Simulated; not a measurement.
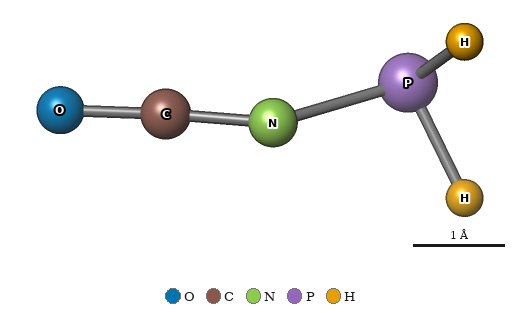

Fig. 1: The input geometry (ball-and-stick view, seen at a tilt). Bond lengths as drawn: C–N 1.20 Å, C–O 1.16 Å, H–P 1.42 Å and N–P 1.70 Å.

## CH$_{2}$NOP: molecular dynamics

- system: CH$_{2}$NOP
- method: RKS r2SCAN/6-31G*

The geometry comes from this level: PBE0-D4/def2-TZVP. Figures and captions count atoms from 1; the log counts them from 0 in places.

### Input
```yaml
crystal:
  periodic: [false, false, false]
  atoms:
    - {symbol: O, position_ang: [1.232669, -2.073979, 1.254807]}
    - {symbol: C, position_ang: [0.766618, -1.160338, 0.703122]}
    - {symbol: N, position_ang: [0.376902, -0.185941, 0.124449]}
    - {symbol: P, position_ang: [-1.036554, 0.580446, -0.432358]}
    - {symbol: H, position_ang: [-0.568142, 0.890842, -1.738134]}
    - {symbol: H, position_ang: [-0.729492, 1.884870, 0.042013]}
basis:
  gaussian: {orbitals: "6-31G*"}
hamiltonian: {xc: {name: r2SCAN}}
md: {timestep: 1 fs, n_steps: 20, ensemble: nve, temperature: 700, initial_velocities: maxwell_boltzmann, seed: 336}
```

Hardware: 2 threads of Arm Neoverse V1, 23 GiB of memory available, shared host.

Run as:
```bash
dft run in.yaml --threads 2 --pin off --events-out ev --progress --plain --max-ram 4352MiB
```

### Output
```
Functional definition: r2SCAN
  name "r2SCAN"
  cite "Furness, Kaplan, Ning, Perdew & Sun, J. Phys. Chem. Lett. 11, 8208 (2020) doi:10.1021/acs.jpclett.0c02405"
  cite "Furness, Kaplan, Ning, Perdew & Sun, J. Phys. Chem. Lett. 11, 9248 (2020) doi:10.1021/acs.jpclett.0c03077"
  parent r2scan
  parameter k0 = 0.174
  parameter k1 = 0.065
  parameter a1 = 4.9479
  exchange = r2scan_x(k0 = k0, k1 = k1, a1 = a1)
  correlation = r2scan_c
772 factors; their error is unknown
mean field evaluation 1: about -13886.9347 eV, gradient 5.0e1 eV
mean field evaluation 2: about -13879.8445 eV, gradient 7.6e1 eV
mean field evaluation 4: about -13891.3543 eV, gradient 3.4e0 eV
mean field evaluation 8: about -13891.3539 eV, gradient 1.6e-1 eV
mean field -13891.35389623 eV, -510.4978397885 hartree, gradient 6.6e-5 eV, S^2 0.000000; 0 other end points of the search recorded, 0 dependent functions left out
the calculation of the forces begins
reference -13891.35390247 eV, -510.4978400179 hartree; 19, 19 occupied and 49, 49 virtual orbitals, 772 factors
md step     0: t =     0.00 fs  T =   700.0 K  F+E_penalty+E_count = -13891.35389623 eV  E_kin = 0.361928 eV  conserved = -13890.99196823 eV  (25 SCF iters)
these checks for a lower state are left out or cut short: starts, cluster_reference, orbital_swaps, neighbouring_geometries, increment
772 factors; their error is unknown
mean field evaluation 16: about -13891.3602 eV, gradient 2.1e0 eV
mean field -13891.34471475 eV, -510.4975023755 hartree, gradient 1.2e-5 eV, S^2 0.000000; 0 other end points of the search recorded, 0 dependent functions left out
[... from here on the field's lines of each further geometry are left out, up to the last ...]
md step     1: t =     1.00 fs  T =   684.4 K  F+E_penalty+E_count = -13891.34471475 eV  E_kin = 0.353857 eV  conserved = -13890.99085749 eV  (29 SCF iters)
md step     2: t =     2.00 fs  T =   591.9 K  F+E_penalty+E_count = -13891.29498263 eV  E_kin = 0.306020 eV  conserved = -13890.98896248 eV  (32 SCF iters)
md step     3: t =     3.00 fs  T =   474.8 K  F+E_penalty+E_count = -13891.23290607 eV  E_kin = 0.245484 eV  conserved = -13890.98742191 eV  (32 SCF iters)
md step     4: t =     4.00 fs  T =   379.0 K  F+E_penalty+E_count = -13891.18262937 eV  E_kin = 0.195982 eV  conserved = -13890.98664698 eV  (32 SCF iters)
md step     5: t =     5.00 fs  T =   328.6 K  F+E_penalty+E_count = -13891.15657552 eV  E_kin = 0.169879 eV  conserved = -13890.98669662 eV  (32 SCF iters)
md step     6: t =     6.00 fs  T =   321.9 K  F+E_penalty+E_count = -13891.15395613 eV  E_kin = 0.166434 eV  conserved = -13890.98752168 eV  (32 SCF iters)
md step     7: t =     7.00 fs  T =   334.8 K  F+E_penalty+E_count = -13891.16195729 eV  E_kin = 0.173109 eV  conserved = -13890.98884856 eV  (31 SCF iters)
md step     8: t =     8.00 fs  T =   331.4 K  F+E_penalty+E_count = -13891.16116881 eV  E_kin = 0.171344 eV  conserved = -13890.98982504 eV  (31 SCF iters)
md step     9: t =     9.00 fs  T =   290.9 K  F+E_penalty+E_count = -13891.13952745 eV  E_kin = 0.150396 eV  conserved = -13890.98913191 eV  (31 SCF iters)
md step    10: t =    10.00 fs  T =   239.6 K  F+E_penalty+E_count = -13891.11060802 eV  E_kin = 0.123868 eV  conserved = -13890.98673954 eV  (32 SCF iters)
md step    11: t =    11.00 fs  T =   241.8 K  F+E_penalty+E_count = -13891.11050504 eV  E_kin = 0.125000 eV  conserved = -13890.98550507 eV  (31 SCF iters)
md step    12: t =    12.00 fs  T =   326.1 K  F+E_penalty+E_count = -13891.15627942 eV  E_kin = 0.168606 eV  conserved = -13890.98767391 eV  (32 SCF iters)
md step    13: t =    13.00 fs  T =   435.5 K  F+E_penalty+E_count = -13891.21605502 eV  E_kin = 0.225150 eV  conserved = -13890.99090496 eV  (31 SCF iters)
md step    14: t =    14.00 fs  T =   481.4 K  F+E_penalty+E_count = -13891.24095591 eV  E_kin = 0.248914 eV  conserved = -13890.99204210 eV  (32 SCF iters)
md step    15: t =    15.00 fs  T =   426.6 K  F+E_penalty+E_count = -13891.21131462 eV  E_kin = 0.220570 eV  conserved = -13890.99074495 eV  (31 SCF iters)
md step    16: t =    16.00 fs  T =   303.3 K  F+E_penalty+E_count = -13891.14507578 eV  E_kin = 0.156798 eV  conserved = -13890.98827816 eV  (27 SCF iters)
md step    17: t =    17.00 fs  T =   181.2 K  F+E_penalty+E_count = -13891.07973915 eV  E_kin = 0.093708 eV  conserved = -13890.98603126 eV  (30 SCF iters)
md step    18: t =    18.00 fs  T =   125.6 K  F+E_penalty+E_count = -13891.05005768 eV  E_kin = 0.064958 eV  conserved = -13890.98509966 eV  (32 SCF iters)
md step    19: t =    19.00 fs  T =   163.7 K  F+E_penalty+E_count = -13891.07053002 eV  E_kin = 0.084656 eV  conserved = -13890.98587382 eV  (32 SCF iters)
the calculation of the forces begins
reference -13891.12931632 eV, -510.4895866290 hartree; 19, 19 occupied and 49, 49 virtual orbitals, 772 factors
772 factors; their error is unknown
mean field evaluation 192: about -13891.1293 eV, gradient 4.1e-5 eV
mean field -13891.12931010 eV, -510.4895864005 hartree, gradient 1.4e-5 eV, S^2 0.000000; 1 other end points of the search recorded, 0 dependent functions left out
the calculation of the forces begins
reference -13891.12931632 eV, -510.4895866290 hartree; 19, 19 occupied and 49, 49 virtual orbitals, 772 factors
md step    20: t =    20.00 fs  T =   273.6 K  F+E_penalty+E_count = -13891.12931010 eV  E_kin = 0.141478 eV  conserved = -13890.98783242 eV  (28 SCF iters)
```

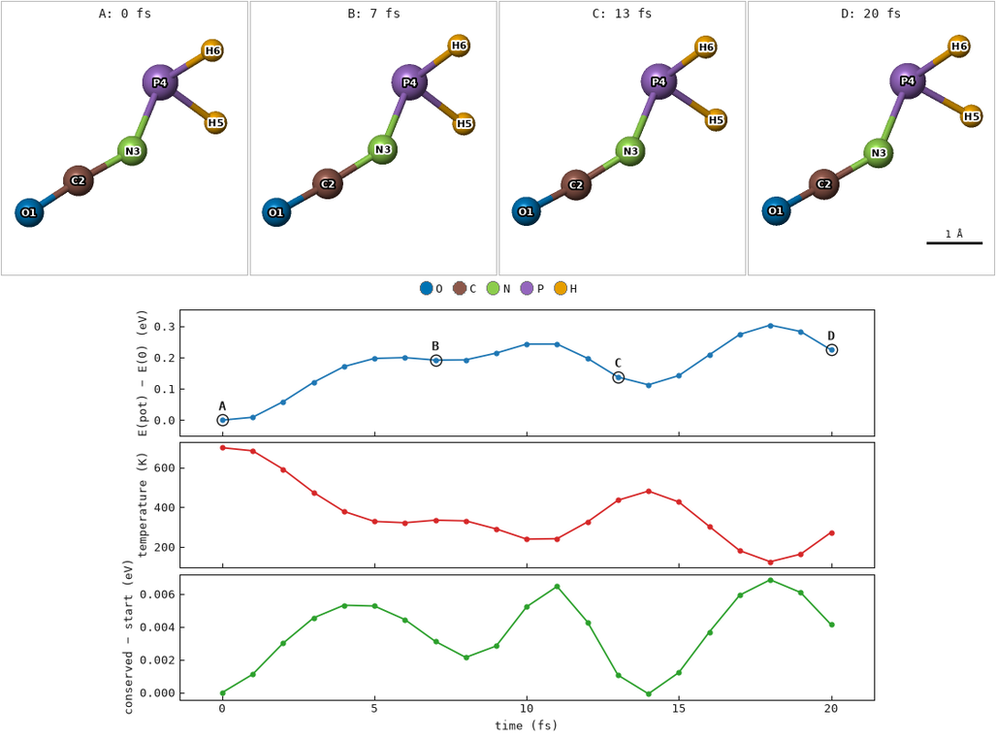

Fig. 2: Frames of the molecular dynamics (ball-and-stick, seen at a tilt) above the curves, on which the letters mark them. The trajectory kept here has 21 frames over 20 fs. The temperature starts at 700 K, ranges from 126 to 700 K and averages 291 K over the second half. The potential energy ends 0.225 eV above its first value. The conserved quantity stays within 0.0069 eV. After an unweighted best fit of the last frame on the first, the root-mean-square displacement is 0.08 Å.

```
Total energy: -13891.12931632 eV, -510.4895866290 hartree
Atom 0 at     1.238480    -2.048393     1.304377 Å, force     1.414685    -2.980309     1.410346 eV/Å
Atom 1 at     0.778873    -1.230170     0.639571 Å, force    -0.904998     1.675907    -0.037155 eV/Å
Atom 2 at     0.415517    -0.210790     0.129664 Å, force    -1.528493     2.088598    -1.848233 eV/Å
Atom 3 at    -1.061227     0.596334    -0.441020 Å, force     1.313347     0.761501     0.509595 eV/Å
Atom 4 at    -0.554747     1.125914    -1.685140 Å, force    -0.015967    -0.408473     0.185843 eV/Å
Atom 5 at    -0.759596     1.932902     0.153218 Å, force    -0.278575    -1.137224    -0.220395 eV/Å
Dipole moment:    -0.240306     0.328086    -0.257108 e Å
```

### Trajectory as extended XYZ (Å, eV, eV/Å), 21 frames, from step=0 to step=20
```
6
Properties=species:S:1:pos:R:3:forces:R:3 step=0 time_fs=0.0 energy=-13891.35390 temperature=700.0
O     1.2327   -2.0740    1.2548    0.7109  -1.2519   0.7632
C     0.7666   -1.1603    0.7031   -0.3497   0.2396  -0.1666
N     0.3769   -0.1859    0.1244   -0.0492   0.8075  -0.4554
P    -1.0366    0.5804   -0.4324   -0.3405   0.0789  -0.0726
H    -0.5681    0.8908   -1.7381    0.0200   0.0340  -0.0854
H    -0.7295    1.8849    0.0420    0.0085   0.0919   0.0169
6
Properties=species:S:1:pos:R:3:forces:R:3 step=1 time_fs=1.0 energy=-13891.34471 temperature=684.4
O     1.2342   -2.0753    1.2631    0.6003  -0.9991   0.5077
C     0.7696   -1.1692    0.6927   -0.6986   1.0453  -0.4256
N     0.3716   -0.1779    0.1220    0.6102  -0.3554   0.1600
P    -1.0361    0.5801   -0.4323   -0.3625   0.7790   0.0145
H    -0.5649    0.8833   -1.7461   -0.0266   0.0992   0.0639
H    -0.7334    1.9160    0.0750   -0.1228  -0.5690  -0.3206
6
Properties=species:S:1:pos:R:3:forces:R:3 step=2 time_fs=2.0 energy=-13891.29498 temperature=591.9
O     1.2361   -2.0771    1.2718    0.4083  -0.5990   0.1517
C     0.7719   -1.1773    0.6819   -0.8949   1.5451  -0.4711
N     0.3668   -0.1701    0.1196    1.1953  -1.3572   0.6644
P    -1.0357    0.5801   -0.4322   -0.4396   1.2755   0.0397
H    -0.5619    0.8766   -1.7534   -0.0705   0.1571   0.1944
H    -0.7385    1.9416    0.1050   -0.1986  -1.0215  -0.5792
6
Properties=species:S:1:pos:R:3:forces:R:3 step=3 time_fs=3.0 energy=-13891.23291 temperature=474.8
O     1.2382   -2.0794    1.2805    0.1447  -0.0772  -0.2985
C     0.7736   -1.1841    0.6707   -0.9176   1.7013  -0.2848
N     0.3627   -0.1632    0.1177    1.6554  -2.1237   1.0246
P    -1.0355    0.5804   -0.4322   -0.5534   1.5618   0.0198
H    -0.5596    0.8715   -1.7589   -0.1044   0.2080   0.2878
H    -0.7454    1.9575    0.1294   -0.2247  -1.2702  -0.7490
6
Properties=species:S:1:pos:R:3:forces:R:3 step=4 time_fs=4.0 energy=-13891.18263 temperature=379.0
O     1.2404   -2.0817    1.2891   -0.1615   0.5058  -0.8091
C     0.7745   -1.1895    0.6593   -0.7873   1.5582   0.0972
N     0.3598   -0.1578    0.1165    1.9630  -2.6288   1.2339
P    -1.0354    0.5812   -0.4321   -0.6805   1.6528  -0.0230
H    -0.5582    0.8684   -1.7617   -0.1232   0.2529   0.3339
H    -0.7546    1.9612    0.1466   -0.2105  -1.3409  -0.8329
6
Properties=species:S:1:pos:R:3:forces:R:3 step=5 time_fs=5.0 energy=-13891.15658 temperature=328.6
O     1.2425   -2.0836    1.2972   -0.4722   1.0761  -1.3303
C     0.7748   -1.1937    0.6480   -0.5468   1.1987   0.6106
N     0.3583   -0.1541    0.1161    2.1076  -2.8732   1.2988
P    -1.0355    0.5826   -0.4320   -0.8025   1.5521  -0.0770
H    -0.5581    0.8676   -1.7612   -0.1242   0.2917   0.3292
H    -0.7657    1.9521    0.1559   -0.1620  -1.2454  -0.8314
6
Properties=species:S:1:pos:R:3:forces:R:3 step=6 time_fs=6.0 energy=-13891.15396 temperature=321.9
O     1.2443   -2.0850    1.3044   -0.7510   1.5666  -1.8098
C     0.7747   -1.1970    0.6371   -0.2446   0.7121   1.1832
N     0.3582   -0.1525    0.1167    2.0920  -2.8731   1.2330
P    -1.0359    0.5844   -0.4320   -0.9091   1.2435  -0.1474
H    -0.5591    0.8697   -1.7576   -0.1070   0.3235   0.2765
H    -0.7784    1.9311    0.1572   -0.0803  -0.9726  -0.7354
6
Properties=species:S:1:pos:R:3:forces:R:3 step=7 time_fs=7.0 energy=-13891.16196 temperature=334.8
O     1.2457   -2.0854    1.3106   -0.9690   1.9267  -2.2028
C     0.7743   -1.1996    0.6272    0.0732   0.1794   1.7484
N     0.3595   -0.1529    0.1180    1.9310  -2.6561   1.0550
P    -1.0366    0.5866   -0.4320   -0.9976   0.7012  -0.2544
H    -0.5612    0.8749   -1.7513   -0.0737   0.3465   0.1837
H    -0.7918    1.9007    0.1515    0.0362  -0.4977  -0.5300
6
Properties=species:S:1:pos:R:3:forces:R:3 step=8 time_fs=8.0 energy=-13891.16117 temperature=331.4
O     1.2465   -2.0846    1.3154   -1.1063   2.1239  -2.4741
C     0.7740   -1.2021    0.6187    0.3656  -0.3277   2.2475
N     0.3622   -0.1550    0.1202    1.6504  -2.2623   0.7885
P    -1.0376    0.5890   -0.4321   -1.0662  -0.0756  -0.4173
H    -0.5640    0.8834   -1.7433   -0.0289   0.3579   0.0653
H    -0.8049    1.8656    0.1406    0.1854   0.1838  -0.2099
6
Properties=species:S:1:pos:R:3:forces:R:3 step=9 time_fs=9.0 energy=-13891.13953 temperature=290.9
O     1.2466   -2.0825    1.3188   -1.1493   2.1391  -2.5987
C     0.7741   -1.2049    0.6121    0.5943  -0.7408   2.6291
N     0.3660   -0.1588    0.1228    1.2865  -1.7455   0.4621
P    -1.0389    0.5914   -0.4323   -1.1029  -0.9964  -0.6227
H    -0.5670    0.8953   -1.7347    0.0212   0.3546  -0.0579
H    -0.8163    1.8323    0.1278    0.3501   0.9890   0.1882
6
Properties=species:S:1:pos:R:3:forces:R:3 step=10 time_fs=10.0 energy=-13891.11061 temperature=239.6
O     1.2461   -2.0792    1.3206   -1.0883   1.9595  -2.5572
C     0.7745   -1.2083    0.6075    0.7227  -0.9896   2.8461
N     0.3707   -0.1637    0.1258    0.8824  -1.1711   0.1086
P    -1.0406    0.5935   -0.4327   -1.0736  -1.8174  -0.7905
H    -0.5698    0.9106   -1.7266    0.0687   0.3335  -0.1612
H    -0.8243    1.8084    0.1168    0.4882   1.6850   0.5542
6
Properties=species:S:1:pos:R:3:forces:R:3 step=11 time_fs=11.0 energy=-13891.11051 temperature=241.8
O     1.2448   -2.0747    1.3208   -0.9149   1.5747  -2.3329
C     0.7756   -1.2125    0.6052    0.7166  -1.0048   2.8550
N     0.3760   -0.1695    0.1288    0.4816  -0.6084  -0.2386
P    -1.0426    0.5950   -0.4333   -0.9324  -2.2089  -0.7996
H    -0.5720    0.9291   -1.7200    0.1053   0.2925  -0.2206
H    -0.8276    1.8007    0.1111    0.5438   1.9549   0.7366
6
Properties=species:S:1:pos:R:3:forces:R:3 step=12 time_fs=12.0 energy=-13891.15628 temperature=326.1
O     1.2430   -2.0692    1.3197   -0.6226   0.9778  -1.9138
C     0.7772   -1.2174    0.6052    0.5508  -0.7325   2.6230
N     0.3816   -0.1756    0.1317    0.1189  -0.1161  -0.5509
P    -1.0449    0.5959   -0.4342   -0.6589  -2.0003  -0.5942
H    -0.5732    0.9504   -1.7156    0.1245   0.2307  -0.2206
H    -0.8257    1.8116    0.1124    0.4873   1.6403   0.6565
6
Properties=species:S:1:pos:R:3:forces:R:3 step=13 time_fs=13.0 energy=-13891.21606 temperature=435.5
O     1.2409   -2.0631    1.3174   -0.2130   0.1757  -1.3011
C     0.7793   -1.2230    0.6073    0.2201  -0.1565   2.1416
N     0.3873   -0.1819    0.1342   -0.1870   0.2730  -0.8108
P    -1.0474    0.5961   -0.4353   -0.2867  -1.3447  -0.2529
H    -0.5732    0.9739   -1.7132    0.1231   0.1494  -0.1607
H    -0.8191    1.8383    0.1201    0.3435   0.9030   0.3838
6
Properties=species:S:1:pos:R:3:forces:R:3 step=14 time_fs=14.0 energy=-13891.24096 temperature=481.4
O     1.2386   -2.0569    1.3143    0.2954  -0.7954  -0.5239
C     0.7816   -1.2287    0.6112   -0.2496   0.6770   1.4446
N     0.3929   -0.1879    0.1362   -0.4361   0.5607  -1.0155
P    -1.0500    0.5959   -0.4365    0.1194  -0.5591   0.0889
H    -0.5720    0.9989   -1.7125    0.1031   0.0529  -0.0560
H    -0.8093    1.8736    0.1314    0.1678   0.0638   0.0619
6
Properties=species:S:1:pos:R:3:forces:R:3 step=15 time_fs=15.0 energy=-13891.21132 temperature=426.6
O     1.2365   -2.0512    1.3108    0.8550  -1.8470   0.3410
C     0.7837   -1.2338    0.6162   -0.7910   1.6407   0.6260
N     0.3982   -0.1936    0.1374   -0.6422   0.7795  -1.1758
P    -1.0525    0.5955   -0.4376    0.5027   0.1199   0.3452
H    -0.5698    1.0243   -1.7122    0.0707  -0.0519   0.0673
H    -0.7978    1.9095    0.1433    0.0048  -0.6412  -0.2036
6
Properties=species:S:1:pos:R:3:forces:R:3 step=16 time_fs=16.0 energy=-13891.14508 temperature=303.3
O     1.2349   -2.0467    1.3076    1.3816  -2.8279   1.1612
C     0.7851   -1.2376    0.6217   -1.2938   2.5287  -0.1564
N     0.4031   -0.1987    0.1379   -0.8261   0.9782  -1.3115
P    -1.0549    0.5952   -0.4386    0.8292   0.6056   0.5013
H    -0.5670    1.0493   -1.7113    0.0345  -0.1561   0.1809
H    -0.7863    1.9393    0.1532   -0.1255  -1.1284  -0.3754
6
Properties=species:S:1:pos:R:3:forces:R:3 step=17 time_fs=17.0 energy=-13891.07974 temperature=181.2
O     1.2342   -2.0438    1.3051    1.7663  -3.5467   1.7706
C     0.7855   -1.2394    0.6271   -1.6257   3.0990  -0.7120
N     0.4074   -0.2032    0.1374   -1.0062   1.2030  -1.4432
P    -1.0570    0.5950   -0.4395    1.0819   0.8986   0.5786
H    -0.5638    1.0727   -1.7087    0.0026  -0.2510   0.2613
H    -0.7760    1.9583    0.1596   -0.2189  -1.4029  -0.4553
6
Properties=species:S:1:pos:R:3:forces:R:3 step=18 time_fs=18.0 energy=-13891.05006 temperature=125.6
O     1.2345   -2.0431    1.3037    1.9135  -3.8349   2.0283
C     0.7845   -1.2387    0.6319   -1.6783   3.1553  -0.8845
N     0.4109   -0.2068    0.1360   -1.1914   1.4784  -1.5830
P    -1.0588    0.5951   -0.4402    1.2514   1.0207   0.6008
H    -0.5606    1.0938   -1.7036   -0.0185  -0.3286   0.2926
H    -0.7678    1.9638    0.1615   -0.2767  -1.4910  -0.4542
6
Properties=species:S:1:pos:R:3:forces:R:3 step=19 time_fs=19.0 energy=-13891.07053 temperature=163.7
O     1.2359   -2.0446    1.3035    1.7836  -3.6238   1.8852
C     0.7823   -1.2355    0.6360   -1.4171   2.6397  -0.6279
N     0.4137   -0.2094    0.1334   -1.3742   1.7923  -1.7267
P    -1.0602    0.5956   -0.4407    1.3309   0.9799   0.5793
H    -0.5575    1.1117   -1.6956   -0.0250  -0.3825   0.2674
H    -0.7623    1.9551    0.1592   -0.2982  -1.4056  -0.3773
6
Properties=species:S:1:pos:R:3:forces:R:3 step=20 time_fs=20.0 energy=-13891.12931 temperature=273.6
O     1.2385   -2.0484    1.3044    1.4147  -2.9803   1.4103
C     0.7789   -1.2302    0.6396   -0.9050   1.6759  -0.0372
N     0.4155   -0.2108    0.1297   -1.5285   2.0886  -1.8482
P    -1.0612    0.5963   -0.4410    1.3133   0.7615   0.5096
H    -0.5547    1.1259   -1.6851   -0.0160  -0.4085   0.1858
H    -0.7596    1.9329    0.1532   -0.2786  -1.1372  -0.2204
```

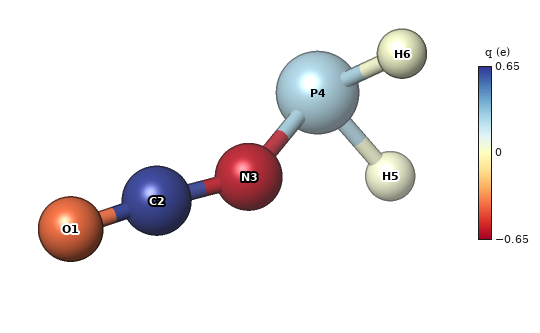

Fig. 3: Mulliken charges, as the colour of each atom (ball-and-stick view, seen at a tilt; atoms are numbered from 1 in the order of the input). By element: O −0.38, C +0.62, N −0.58, P +0.29 and H +0.02 e.

### Results in brief

- outcome: finished
- mean temperature over the second half: 291 K
- trajectory: 20 steps, 20 fs
- ensemble: nve
- temperature in the input: 700 K
- time step: 1 fs
- potential energy (last step): −13891.1293 eV
- SCF solution under orbital rotations (last step): stable
- largest force (length of the vector) (last step): 3.588 eV/Å
- dipole moment (last step): 2.31 D
- wall time: 36 s (CPU time 69 s)
- peak memory: 0.32 GiB

### Remarks

So short a trajectory is not equilibrated.
